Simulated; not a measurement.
## Run report: La$_{7}$EuZn$_{12}$Ge$_{4}$, single-point calculation (part 1 of 2)

- system: La$_{7}$EuZn$_{12}$Ge$_{4}$ (24 atoms in the cell)
- method: DFT PBE, scalar-relativistic, plane waves, PAW, spin-polarised

The structure derives from a Materials Project entry. It belongs to a series of runs on one base structure; here: search for the state of the open shells. Figures and captions count atoms from 1; the log counts them from 0 in places.

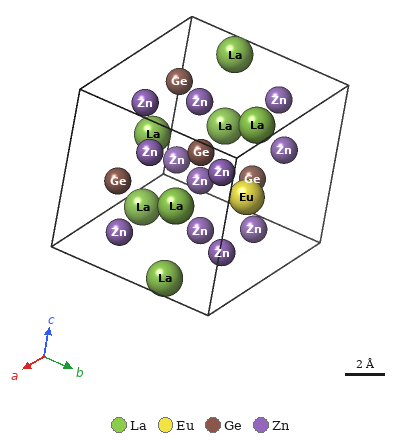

Figure 1. The structure (spheres-only view of the cell of the calculation, seen at an oblique angle). An atom can appear more than once, as a periodic image.

**Input**
```yaml
crystal:
  lattice:
    - [-4.547941473, 0.0, 7.771565888]
    - [-4.547941473, 0.0, -7.771565888]
    - [4.547941473, -7.8139166634, 0.0]
  atoms:
    - { symbol: La, position: [0.144284148, 0.3982691502, 0.5444959378] }
    - { symbol: Eu, position: [0.6458006352, 0.8948076962, 0.5426445298], spin: 6.0 }
    - { symbol: La, position: [0.3483934858, 0.0968755152, 0.4553792242] }
    - { symbol: La, position: [0.8520608656, 0.6050173754, 0.4546580297] }
    - { symbol: La, position: [0.6071387491, 0.8546696171, 0.9638395395] }
    - { symbol: La, position: [0.1098159561, 0.3584344397, 0.9657558905] }
    - { symbol: La, position: [0.900289119, 0.6445602057, 0.0349665175] }
    - { symbol: La, position: [0.3970661208, 0.1441891555, 0.0370884387] }
    - { symbol: Ge, position: [0.1025162453, 0.0551765901, 0.6591117354] }
    - { symbol: Ge, position: [0.6074205727, 0.554106317, 0.6594026375] }
    - { symbol: Ge, position: [0.1994587347, 0.6479247532, 0.3440661107] }
    - { symbol: Ge, position: [0.6957477935, 0.1443801174, 0.3401483607] }
    - { symbol: Zn, position: [0.9450891951, 0.8949153341, 0.8379766162] }
    - { symbol: Zn, position: [0.4429975894, 0.3954630773, 0.836937672] }
    - { symbol: Zn, position: [0.3594108123, 0.802809617, 0.1657427385] }
    - { symbol: Zn, position: [0.8575757953, 0.3034128999, 0.159337641] }
    - { symbol: Zn, position: [0.6452410692, 0.1927304331, 0.83574283] }
    - { symbol: Zn, position: [0.1459935429, 0.6884336137, 0.8384451552] }
    - { symbol: Zn, position: [0.0617303851, 0.1001806227, 0.1616259335] }
    - { symbol: Zn, position: [0.5568389599, 0.6047956985, 0.1625451818] }
    - { symbol: Zn, position: [0.3023815518, 0.8651157053, 0.6693465902] }
    - { symbol: Zn, position: [0.8049332195, 0.36692001, 0.6692711664] }
    - { symbol: Zn, position: [0.3834575544, 0.449726481, 0.331519965] }
    - { symbol: Zn, position: [0.8844416229, 0.9455386592, 0.3232884224] }
basis:
  ecutwfc: 420
kpoints:
  mp_grid: { grid: [1, 1, 1], shift: [0.0, 0.0, 0.0] }
hamiltonian:
  xc: pbe
scf:
  occupations: { method: gaussian, width: 0.05 }
output:
  forces: true
  stress: true
  eigenvalues: true
  populations: true
  hubbard: { sites: [{ species: Eu, l: f }] }
magnetization:
  spin_polarized: true
```

Command:
```bash
dft run input.yaml --threads 8 --pin off --max-ram 14336MiB --backend cpu --events-out ev --progress --plain --runs-dir out
```

**What the program printed**
```
Warning: where an SCF of this run starts from atoms to list the orders of its open shells, Eu (site 1, from 0) starts with 6.32 μB on its 4f shell, in the place of the 6.00 μB that the deck gives it: an open f shell starts with all that it can hold by Hund's first rule. To start from spheres of the given moment, type scf.initial_density.shell_occupations: []
La: projections on atomic orbitals take those of the free atom [Kr 4d10] 4f0 5s2 5p6 5d1 6s2, of charge +0.00 (hamiltonian.pseudopotentials.projection_atoms); the dataset's partial waves leave at most 1.9e-5 of an orbital's norm unspanned inside its sphere
Eu: projections on atomic orbitals take those of the free atom [Kr 4d10] 4f7 5s2 5p6 5d0 6s2, of charge +0.00 (hamiltonian.pseudopotentials.projection_atoms); the dataset's partial waves leave at most 1.0e-3 of an orbital's norm unspanned inside its sphere
Engine: dft, x86_64-unknown-linux-gnu
Pseudopotentials: kind: paw
Pseudopotential: La, paw, valence charge 11, recommended cutoff 420 eV (normal), La.paw
Pseudopotential: Eu, paw, valence charge 17, recommended cutoff 420 eV (normal), Eu.paw
Pseudopotential: Ge, paw, valence charge 14, recommended cutoff 420 eV (normal), Ge.paw
Pseudopotential: Zn, paw, valence charge 12, recommended cutoff 420 eV (normal), Zn.paw
Functional definition: PBE
  parameter kappa = 0.804
  parameter beta = 0.06672455060314922
  exchange = pbe_x(kappa = kappa, mu = beta*pi^2/3)
  correlation = pbe_c(beta = beta)
Crystal: 24 atoms, lattice volume = 552.360 Å³
Basis set: ecut = 420 eV, 10721 PW (Γ), exchange–correlation on 128×128×128 points (8 copies of the dense FFT grid, shifted against one another)
Bands: 180, of which v1, the nominal top of the filled ones, is band 147 counted from 1 (146 counted from 0)
Symmetry: 1 space group operations
Space group: P1 (ITA 1), of the structure as read, at distance tolerance 8.2e-5 Å
Magnetic group: BNS 1.1 (UNI 1), of the structure as read, at distance tolerance 8.2e-5 Å
k-points: 1
Non-local potential: La, projectors of the file, l = 0: 3, l = 1: 2, l = 2: 2, l = 3: 3
Non-local potential: Eu, projectors of the file, l = 0: 3, l = 1: 2, l = 2: 2, l = 3: 3
Non-local potential: Ge, projectors of the file, l = 0: 2, l = 1: 2, l = 2: 3, l = 3: 1
Non-local potential: Zn, projectors of the file, l = 0: 2, l = 1: 2, l = 2: 3, l = 3: 1
PAW form: soft (Blöchl's): semilocal exchange-correlation on the pseudo side does not see the compensation charge
PAW one-centre angular grid: La, 590 points (default); XC on 64 Gauss nodes
PAW one-centre angular grid: Eu, 590 points (default); XC on 64 Gauss nodes
PAW one-centre angular grid: Ge, 590 points (default); XC on 64 Gauss nodes
PAW one-centre angular grid: Zn, 590 points (default); XC on 64 Gauss nodes
Initial density: superposition of atomic densities (chi_scale 0.1, normalization cell, long waves kept (reshape's long-wave potential 0.08 eV rms))
Starting moments: Σ|m| = 6 μB on 1 of 24 sites
Initial wavefunctions: pseudopotential atomic-orbital guess
Functional: x = pbe(κ = 0.804, μ = 0.2195149727645171), c = pbe(β = 0.06672455060314922)
SCF iter   1: F=—  HF=-109546.675767 eV  |F-HF|=—  |Δ(HF+E_count)|=         —  Δρ=3.80e-2 (↑3.80e-2 ↓3.79e-2)  dr2=7.04e1  dr2_m=2.01e-1  M=6.799 μB ∫|m|=6.958 μB  β_m=0.30  ethr=3.10e-3  ⟨swp⟩=9.5  Hψ=1545  notcnv=0
Mixer restart at iter 1: flushing history
preconditioner: auto → Resta (q_TF=auto, 2.456 Å⁻¹)  ε∞=8.9  [insulator: Δε(μ)=0.059 eV  Ē_g=9.360 eV  σ=0.050 eV  W_gap=0.52  n_scr=158 (ndim 8)  ℏωp=26.3 eV  f_vac=0.000  D(μ)=43.95/eV (n_scr^D=528)  ε∞_Penn≈8.9]
spin=Collinear: Resta preconditioning applied to the charge; magnetization (m = ρ↑ − ρ↓) channel mixes plain (no charge-response kernel on spin).
SCF iter   2: F=—  HF=-109536.995601 eV  |F-HF|=—  |Δ(HF+E_count)|=    9.68e0  Δρ=1.59e-2 (↑1.59e-2 ↓1.52e-2)  dr2=1.23e1  dr2_m=1.32e-1  M=6.534 μB ∫|m|=7.106 μB  β_m=0.36  ethr=3.10e-3  ⟨swp⟩=5.0  Hψ=748  notcnv=0  defer=47
preconditioner: auto → Kerker (q_TF=auto, 2.456 Å⁻¹)  [metal: Δε(μ)=0.039 eV  Ē_g=10.762 eV  σ=0.050 eV  W_gap=0.41  n_scr=158 (ndim 8)  ℏωp=26.3 eV  f_vac=0.000  D(μ)=29.12/eV (n_scr^D=272)]
spin=Collinear: Kerker preconditioning applied to the charge; magnetization (m = ρ↑ − ρ↓) channel mixes plain (no charge-response kernel on spin).
SCF iter   3: F=—  HF=-109534.947816 eV  |F-HF|=—  |Δ(HF+E_count)|=    2.05e0  Δρ=9.95e-3 (↑9.95e-3 ↓9.20e-3)  dr2=3.39e0  dr2_m=5.58e-2  M=6.430 μB ∫|m|=7.376 μB  β_m=0.46  ethr=3.10e-3  ⟨swp⟩=3.0  Hψ=485  notcnv=0  defer=47
SCF iter   4: F=—  HF=-109534.290857 eV  |F-HF|=—  |Δ(HF+E_count)|=   6.57e-1  Δρ=4.74e-3 (↑4.74e-3 ↓3.50e-3)  dr2=3.70e-1  dr2_m=1.59e-2  M=6.535 μB ∫|m|=7.716 μB  β_m=0.58  ethr=1.15e-3  ⟨swp⟩=4.5  Hψ=593  notcnv=0  defer=47
SCF iter   5: F=—  HF=-109534.424017 eV  |F-HF|=—  |Δ(HF+E_count)|=   1.33e-1  Δρ=2.60e-3 (↑2.60e-3 ↓1.59e-3)  dr2=1.40e-1  dr2_m=6.29e-3  M=6.463 μB ∫|m|=8.050 μB  β_m=0.71  ethr=1.26e-4  ⟨swp⟩=4.0  Hψ=742  notcnv=0  defer=47
SCF iter   6: F=—  HF=-109534.507819 eV  |F-HF|=—  |Δ(HF+E_count)|=   8.38e-2  Δρ=1.51e-3 (↑1.51e-3 ↓1.41e-3)  dr2=3.95e-2  dr2_m=2.55e-3  M=6.319 μB ∫|m|=8.472 μB  β_m=0.70  ethr=4.75e-5  ⟨swp⟩=3.0  Hψ=708  notcnv=0  defer=47
preconditioner: auto → Resta (q_TF=auto, 2.456 Å⁻¹)  ε∞=6.1  [insulator: Δε(μ)=0.070 eV  Ē_g=11.629 eV  σ=0.050 eV  W_gap=0.68  n_scr=158 (ndim 8)  ℏωp=26.3 eV  f_vac=0.000  D(μ)=13.78/eV (n_scr^D=74)  ε∞_Penn≈6.1]
spin=Collinear: Resta preconditioning applied to the charge; magnetization (m = ρ↑ − ρ↓) channel mixes plain (no charge-response kernel on spin).
SCF iter   7: F=—  HF=-109534.520169 eV  |F-HF|=—  |Δ(HF+E_count)|=   1.24e-2  Δρ=9.31e-4 (↑9.20e-4 ↓9.31e-4)  dr2=1.10e-2  dr2_m=1.51e-3  M=6.249 μB ∫|m|=8.675 μB  β_m=0.66  ethr=1.34e-5  ⟨swp⟩=2.5  Hψ=708  notcnv=0  defer=47
SCF iter   8: F=—  HF=-109534.526195 eV  |F-HF|=—  |Δ(HF+E_count)|=   6.03e-3  Δρ=6.75e-4 (↑5.70e-4 ↓6.75e-4)  dr2=6.96e-3  dr2_m=1.17e-3  M=6.154 μB ∫|m|=8.825 μB  β_m=0.79  ethr=3.74e-6  ⟨swp⟩=3.0  Hψ=641  notcnv=0  defer=47
SCF iter   9: F=—  HF=-109534.534216 eV  |F-HF|=—  |Δ(HF+E_count)|=   8.02e-3  Δρ=3.90e-4 (↑3.90e-4 ↓3.76e-4)  dr2=2.83e-3  dr2_m=4.64e-4  M=6.099 μB ∫|m|=8.981 μB  β_m=0.89  ethr=2.37e-6  ⟨swp⟩=3.0  Hψ=715  notcnv=0  defer=47
SCF iter  10: F=—  HF=-109534.537659 eV  |F-HF|=—  |Δ(HF+E_count)|=   3.44e-3  Δρ=2.24e-4 (↑2.24e-4 ↓1.71e-4)  dr2=8.81e-4  dr2_m=8.42e-5  M=6.059 μB ∫|m|=9.105 μB  β_m=0.95  ethr=9.62e-7  ⟨swp⟩=3.0  Hψ=715  notcnv=0  defer=47
SCF iter  11: F=—  HF=-109534.538121 eV  |F-HF|=—  |Δ(HF+E_count)|=   4.62e-4  Δρ=1.71e-4 (↑1.71e-4 ↓1.22e-4)  dr2=5.62e-4  dr2_m=2.21e-5  M=6.046 μB ∫|m|=9.153 μB  β_m=0.82  ethr=3.00e-7  ⟨swp⟩=3.0  Hψ=668  notcnv=0  defer=47
SCF iter  12: F=—  HF=-109534.538011 eV  |F-HF|=—  |Δ(HF+E_count)|=   1.10e-4  Δρ=8.14e-5 (↑8.14e-5 ↓7.34e-5)  dr2=1.46e-4  dr2_m=3.36e-6  M=6.046 μB ∫|m|=9.162 μB  β_m=0.73  ethr=1.91e-7  ⟨swp⟩=2.5  Hψ=658  notcnv=0  defer=47
SCF iter  13: F=—  HF=-109534.537993 eV  |F-HF|=—  |Δ(HF+E_count)|=   1.78e-5  Δρ=2.28e-5 (↑2.19e-5 ↓2.28e-5)  dr2=1.68e-5  dr2_m=7.23e-7  M=6.046 μB ∫|m|=9.160 μB  β_m=0.82  ethr=4.98e-8  ⟨swp⟩=2.0  Hψ=673  notcnv=0  defer=47
SCF iter  14: F=—  HF=-109534.539108 eV  |F-HF|=—  |Δ(HF+E_count)|=   1.11e-3  Δρ=1.84e-5 (↑1.65e-5 ↓1.84e-5)  dr2=5.69e-6  dr2_m=2.82e-7  M=6.046 μB ∫|m|=9.160 μB  β_m=0.83  ethr=5.70e-9  ⟨swp⟩=2.0  Hψ=647  notcnv=0  defer=47
SCF iter  15: F=—  HF=-109534.539109 eV  |F-HF|=—  |Δ(HF+E_count)|=   1.62e-6  Δρ=1.12e-5 (↑1.01e-5 ↓1.12e-5)  dr2=1.98e-6  dr2_m=1.26e-7  M=6.046 μB ∫|m|=9.160 μB  β_m=0.73  ethr=1.94e-9  ⟨swp⟩=3.0  Hψ=625  notcnv=0  defer=47
SCF iter  16: F=—  HF=-109534.539110 eV  |F-HF|=—  |Δ(HF+E_count)|=   3.89e-7  Δρ=5.78e-6 (↑4.78e-6 ↓5.78e-6)  dr2=4.16e-7  dr2_m=5.10e-8  M=6.046 μB ∫|m|=9.159 μB  β_m=0.75  ethr=6.73e-10  ⟨swp⟩=3.0  Hψ=594  notcnv=0  defer=47
SCF iter  17: F=—  HF=-109534.539110 eV  |F-HF|=—  |Δ(HF+E_count)|=   2.86e-7  Δρ=3.79e-6 (↑2.76e-6 ↓3.79e-6)  dr2=1.81e-7  dr2_m=2.40e-8  M=6.046 μB ∫|m|=9.159 μB  β_m=0.82  ethr=1.41e-10  ⟨swp⟩=2.5  Hψ=662  notcnv=0  defer=47
SCF iter  18: F=—  HF=-109534.539110 eV  |F-HF|=—  |Δ(HF+E_count)|=   1.92e-7  Δρ=2.71e-6 (↑2.45e-6 ↓2.71e-6)  dr2=1.27e-7  dr2_m=8.76e-9  M=6.046 μB ∫|m|=9.159 μB  β_m=0.72  ethr=6.15e-11  ⟨swp⟩=3.0  Hψ=672  notcnv=0  defer=47
SCF iter  19: F=—  HF=-109534.539110 eV  |F-HF|=—  |Δ(HF+E_count)|=   4.93e-8  Δρ=4.02e-6 (↑4.02e-6 ↓1.23e-6)  dr2=1.29e-7  dr2_m=2.10e-8  M=6.046 μB ∫|m|=9.159 μB  β_m=0.73  ethr=3.40e-11  ⟨swp⟩=23.0  Hψ=2826  notcnv=0
SCF iter  20: F=-109534.539110 eV  HF=-109534.539110 eV  |F-HF|=4.32e-8  |Δ(HF+E_count)|=   1.75e-8  Δρ=2.56e-6 (↑2.56e-6 ↓6.42e-7)  dr2=4.78e-8  dr2_m=8.52e-9  M=6.045 μB ∫|m|=9.159 μB  ethr=3.40e-11  ⟨swp⟩=3.0  Hψ=1313  notcnv=0
SCF 1 converged in 20 iterations: F = -109534.539110 eV  dr2 = 4.78e-8
  greatest PAW one-centre occupation: 1.000 electrons in one spin orbital (limit 2), on the Eu atom at site 1 (counted from 0), in its partial waves of l = 0
```

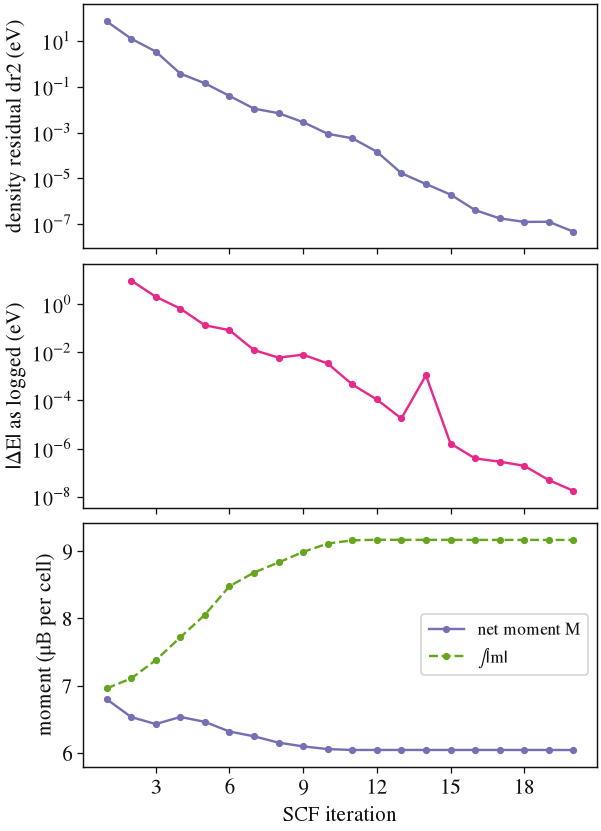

Figure 2. Convergence of the self-consistent field: density residual dr2, size of the energy change and magnetic moment against the SCF iteration. The residual falls almost steadily, with no more than small rises. The net moment goes from 6.8 to 6.0 μB per cell.

```
SCF converged after 20 iterations
Magnetization: 6.0455 μB (150.0227 up, 143.9773 down)
Absolute magnetization: 9.2027 μB (∫|ρ↑−ρ↓|, with the PAW one-centre terms)
Spin contamination: 1.4655 ħ² per cell (⟨S²⟩ above its minimum at these occupations)
Per-site moments (μB) at R_I (Å): [(-0.057134723777568334, 1.302428668258959), (6.736563156724696, 1.2935076197287962), (-0.024655323588348536, 1.2966323912674547), (-0.03151311222414933, 1.3046599223532704), (-0.016021810332091987, 1.3015737084674126), (-0.05656755441716227, 1.2900534484324024), (0.0696527018316863, 1.2851091738468488), (-0.1457608382067631, 1.3053031453432038), (-0.04774518259101961, 1.0955556631831347), (-0.002274450107071394, 1.0999024622992941), (-0.0023475701295986354, 1.0893097554835993), (-0.0257458778667307, 1.099332372766425), (-0.011789688692697517, 1.0812001785344358), (-0.01592475188730665, 1.093254892354267), (-0.011426741907589452, 1.0893097554835993), (-0.011614558052738717, 1.0927460298127403), (-0.004984197167779464, 1.0822146758494613), (-0.00923630580314419, 1.0761314558068273), (-0.008088733392649417, 1.0650147325953774), (-0.011467941562943701, 1.0820888572172955), (-0.007828362518375525, 1.088266042303094), (-0.01115532537099898, 1.0761314558068273), (0.0029392890700367974, 1.0820888572172955), (-0.00014521045852237572, 1.0650147325953774)]
Free energy (F): -109534.539110 eV
Harris-Foulkes:  -109534.539110 eV  (|F-HF|=4.32e-8)
Internal energy: -109534.535292 eV  (E = F + TS)
E sigma→0 (E₀):  -109534.537201 eV
Entropy (-TS):   -0.003818 eV (-0.159 meV/atom)
Fermi energy:    11.104028 eV
--- Per-component energies (eV) ---
  E_band       = -172.245890
  E_kinetic    = 3715.818481
  E_local      = -34992.798097  (includes V_loc(G=0)·N_el)
  E_nonlocal   = 10115.158452
  E_hartree    = 14852.693616
  E_xc         = -3109.741055
  E_vxc        = -2128.244205  (∫ρ·V_xc dr)
  E_paw        = -74260.522193  (= ΣΔE_a)
  E_vpaw       = -6587.563539  (= ΣTr[D̂ρ^β])
  E_aug_tail   = -0.003013  (compensation charges beyond the density's cutoff)
  E_ewald      = -25855.141483
  E_smearing   = -0.003818  (= −TS)
  E_closure    = 0.000000  (closes the sum)
  Σ components = -109534.539110   (vs F -109534.539110, Δ=0.00e0)
```

Run time: the PBE single point behind this (24 atoms in its input) took 4.1 s on 8 threads of AMD EPYC 9R45 (Zen 5), with a peak memory of 1.2 GiB. The host was shared with other jobs. The program was a development build.
